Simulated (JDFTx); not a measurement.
**Band-structure run of BAs**

BAs (F-43m, 2 atoms in the cell), computed with Kohn-Sham DFT of a periodic cell, PBEsol, PseudoDojo-SR-PBEsol-0.4.1-standard, no spin polarisation (JDFTx 1.7.0 (patched build)).

The structure derives from an entry of the Crystallography Open Database.

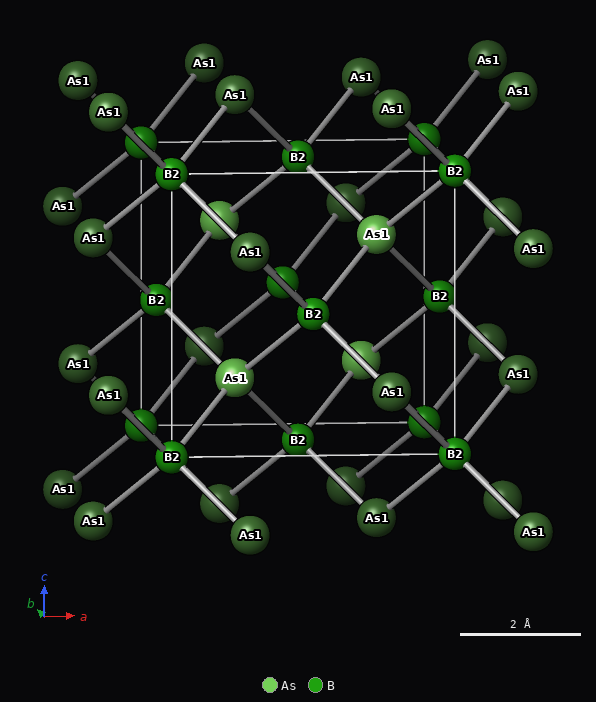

Fig. 1: The structure (ball-and-stick view of the cell 4 times as large as that of the calculation, set on its symmetry axes, seen at an oblique angle; neighbours outside the cell are drawn fainter; atoms are numbered from 1 in the order of the input). An atom can appear more than once, as a periodic image. Near neighbours in the periodic cell (some may lie outside the picture): As has 4 B at 2.07 Å; B has 4 As at 2.07 Å.

Input:
```
lattice \
    0.0000000000     4.5136108487     4.5136108487 \
    4.5136108487     0.0000000000     4.5136108487 \
    4.5136108487     4.5136108487     0.0000000000
coords-type Lattice
ion As     0.7500000000     0.7500000000     0.7500000000 1
ion B      0.0000000000     0.0000000000     0.0000000000 1

ion-species pseudo/As.upf
ion-species pseudo/B.upf
elec-cutoff 42 336
elec-ex-corr gga-PBEsol
elec-smearing Fermi 0.0018374661
elec-n-bands 15
electronic-minimize nIterations 30 energyDiffThreshold 1e-06
davidson-band-ratio 1.3
forces-output-coords Cartesian
include path.kpoints
symmetries none
fix-electron-density run.$VAR

dump-name bands.$VAR
dump End Ecomponents EigStats BandEigs Kpoints Forces
```

File path.kpoints:
```
kpoint +0.0000000000 +0.0000000000 +0.0000000000 0.020000000000
kpoint +0.0714285714 +0.0000000000 +0.0714285714 0.020000000000
kpoint +0.1428571429 +0.0000000000 +0.1428571429 0.020000000000
kpoint +0.2142857143 +0.0000000000 +0.2142857143 0.020000000000
kpoint +0.2857142857 +0.0000000000 +0.2857142857 0.020000000000
kpoint +0.3571428571 +0.0000000000 +0.3571428571 0.020000000000
kpoint +0.4285714286 +0.0000000000 +0.4285714286 0.020000000000
kpoint +0.5000000000 +0.0000000000 +0.5000000000 0.020000000000
kpoint +0.5000000000 +0.0833333333 +0.5833333333 0.020000000000
kpoint +0.5000000000 +0.1666666667 +0.6666666667 0.020000000000
kpoint +0.5000000000 +0.2500000000 +0.7500000000 0.020000000000
kpoint +0.4375000000 +0.3125000000 +0.7500000000 0.020000000000
kpoint +0.3750000000 +0.3750000000 +0.7500000000 0.020000000000
kpoint +0.3281250000 +0.3281250000 +0.6562500000 0.020000000000
kpoint +0.2812500000 +0.2812500000 +0.5625000000 0.020000000000
kpoint +0.2343750000 +0.2343750000 +0.4687500000 0.020000000000
kpoint +0.1875000000 +0.1875000000 +0.3750000000 0.020000000000
kpoint +0.1406250000 +0.1406250000 +0.2812500000 0.020000000000
kpoint +0.0937500000 +0.0937500000 +0.1875000000 0.020000000000
kpoint +0.0468750000 +0.0468750000 +0.0937500000 0.020000000000
kpoint +0.0000000000 +0.0000000000 +0.0000000000 0.020000000000
kpoint +0.0833333333 +0.0833333333 +0.0833333333 0.020000000000
kpoint +0.1666666667 +0.1666666667 +0.1666666667 0.020000000000
kpoint +0.2500000000 +0.2500000000 +0.2500000000 0.020000000000
kpoint +0.3333333333 +0.3333333333 +0.3333333333 0.020000000000
kpoint +0.4166666667 +0.4166666667 +0.4166666667 0.020000000000
kpoint +0.5000000000 +0.5000000000 +0.5000000000 0.020000000000
kpoint +0.5250000000 +0.4500000000 +0.5250000000 0.020000000000
kpoint +0.5500000000 +0.4000000000 +0.5500000000 0.020000000000
kpoint +0.5750000000 +0.3500000000 +0.5750000000 0.020000000000
kpoint +0.6000000000 +0.3000000000 +0.6000000000 0.020000000000
kpoint +0.6250000000 +0.2500000000 +0.6250000000 0.020000000000
kpoint +0.5625000000 +0.2500000000 +0.6875000000 0.020000000000
kpoint +0.5000000000 +0.2500000000 +0.7500000000 0.020000000000
kpoint +0.5000000000 +0.2916666667 +0.7083333333 0.020000000000
kpoint +0.5000000000 +0.3333333333 +0.6666666667 0.020000000000
kpoint +0.5000000000 +0.3750000000 +0.6250000000 0.020000000000
kpoint +0.5000000000 +0.4166666667 +0.5833333333 0.020000000000
kpoint +0.5000000000 +0.4583333333 +0.5416666667 0.020000000000
kpoint +0.5000000000 +0.5000000000 +0.5000000000 0.020000000000
kpoint +0.4791666667 +0.4791666667 +0.5416666667 0.020000000000
kpoint +0.4583333333 +0.4583333333 +0.5833333333 0.020000000000
kpoint +0.4375000000 +0.4375000000 +0.6250000000 0.020000000000
kpoint +0.4166666667 +0.4166666667 +0.6666666667 0.020000000000
kpoint +0.3958333333 +0.3958333333 +0.7083333333 0.020000000000
kpoint +0.3750000000 +0.3750000000 +0.7500000000 0.020000000000
kpoint +0.6250000000 +0.2500000000 +0.6250000000 0.020000000000
kpoint +0.5833333333 +0.1666666667 +0.5833333333 0.020000000000
kpoint +0.5416666667 +0.0833333333 +0.5416666667 0.020000000000
kpoint +0.5000000000 +0.0000000000 +0.5000000000 0.020000000000
```

Launched with:
```bash
jdftx -c 1 -i bands.in -o bands.out
```

Output:
```
*************** JDFTx 1.7.0 (patched build) ***************

Input parsed successfully to the following command list (including defaults):
[... the input with its defaults ...]

---------- Initializing the Grid ----------
R =
[            0      4.51361      4.51361  ]
[      4.51361            0      4.51361  ]
[      4.51361      4.51361            0  ]
unit cell volume = 183.909
G =
[  -0.696026   0.696026   0.696026  ]
[   0.696026  -0.696026   0.696026  ]
[   0.696026   0.696026  -0.696026  ]
Minimum fftbox size, Smin = [  56  56  56  ]
Chosen fftbox size, S = [  56  56  56  ]

---------- Initializing tighter grid for wavefunction operations ----------
R =
[            0      4.51361      4.51361  ]
[      4.51361            0      4.51361  ]
[      4.51361      4.51361            0  ]
unit cell volume = 183.909
G =
[  -0.696026   0.696026   0.696026  ]
[   0.696026  -0.696026   0.696026  ]
[   0.696026   0.696026  -0.696026  ]
Minimum fftbox size, Smin = [  40  40  40  ]
Chosen fftbox size, S = [  40  40  40  ]

---------- Exchange Correlation functional ----------
Initalized PBEsol GGA exchange.
Initalized PBEsol GGA correlation.

---------- Setting up pseudopotentials ----------
Width of ionic core gaussian charges (only for fluid interactions / plotting) set to 0

Reading pseudopotential file 'pseudo/As.upf':
  'As' pseudopotential, 'PBESOL' functional
  Generated using ONCVPSP code by D. R. Hamann
  15 valence electrons, 3 orbitals, 6 projectors, 1001 radial grid points, with lMax = 2
    3D    l: 2   occupation: 10.0   eigenvalue: -1.493596
    4S    l: 0   occupation:  2.0   eigenvalue: -0.532985
    4P    l: 1   occupation:  3.0   eigenvalue: -0.190970
  Core radius for overlap checks: 1.74 bohrs.

Reading pseudopotential file 'pseudo/B.upf':
  'B' pseudopotential, 'PBESOL' functional
  Generated using ONCVPSP code by D. R. Hamann
  3 valence electrons, 2 orbitals, 4 projectors, 1001 radial grid points, with lMax = 1
    2S    l: 0   occupation:  2.0   eigenvalue: -0.344017
    2P    l: 1   occupation:  1.0   eigenvalue: -0.130657
  Core radius for overlap checks: 1.18 bohrs.

Initialized 2 species with 2 total atoms.

Folded 50 k-points by 1x1x1 to 50 k-points.

---------- Setting up k-points, bands, fillings ----------
No reducable k-points.
Computing the number of bands and number of electrons
Calculating initial fillings.
nElectrons:  18.000000   nBands: 15   nStates: 50

----- Setting up reduced wavefunction bases (one per k-point) -----
average nbasis = 2391.700 , ideal nbasis = 2390.949

---------- Setting up ewald sum ----------
Optimum gaussian width for ewald sums = 2.050004 bohr.
Real space sum over 1331 unit cells with max indices [  5  5  5  ]
Reciprocal space sum over 2197 terms with max indices [  6  6  6  ]

---------- Allocating electronic variables ----------
Reading n from file 'run.n' ... done
Initializing wave functions:  linear combination of atomic orbitals
Note: number of bands (15) exceeds available atomic orbitals (13)

----------- Band structure minimization -------------
Minimization will be done independently for each quantum number.

---- Minimization of quantum number:     0  [ +0.0000000 +0.0000000 +0.0000000 ]  0.040000000 ----
BandDavidson: Iter:   0  Eband: +0.047978884796415
BandDavidson: Iter:   1  Eband: +0.022829800833135  dEband: -2.514908e-02
BandDavidson: Iter:   2  Eband: +0.018870755831596  dEband: -3.959045e-03
BandDavidson: Iter:   3  Eband: +0.017931791772492  dEband: -9.389641e-04
[... 696 lines of inner loops ...]
BandDavidson: Iter:   8  Eband: +0.024801556468054  dEband: -1.357032e-06
BandDavidson: Iter:   9  Eband: +0.024800985402275  dEband: -5.710658e-07
BandDavidson: Converged (dEband<1.000000e-06)
	FillingsUpdate:  mu: +0.435368506  nElectrons: 18.000000

Dumping 'bands.eigStats' ...
	eMin: -0.905637 at state 7 ( [ +0.500000 +0.000000 +0.500000 ] spin 0 )
	HOMO: +0.413660 at state 0 ( [ +0.000000 +0.000000 +0.000000 ] spin 0 )
	mu  : +0.435369
	LUMO: +0.454588 at state 6 ( [ +0.428571 +0.000000 +0.428571 ] spin 0 )
	eMax: +1.043858 at state 7 ( [ +0.500000 +0.000000 +0.500000 ] spin 0 )
	HOMO-LUMO gap: +0.040928
	Optical gap  : +0.119622 at state 0 ( [ +0.000000 +0.000000 +0.000000 ] spin 0 )
Done!
```

Key numbers:

| quantity | value |
| --- | --- |
| outcome | converged |
| space group (tolerance 0.01 Å) | F-43m (216) |
| electrons treated | 18 |
| gap on the band path | 1.11 eV |
| hardware | 1 thread of AMD EPYC (Zen 3), 32 GiB of memory available, shared host |
| wall time | 26 s |
| peak memory | 0.08 GiB |
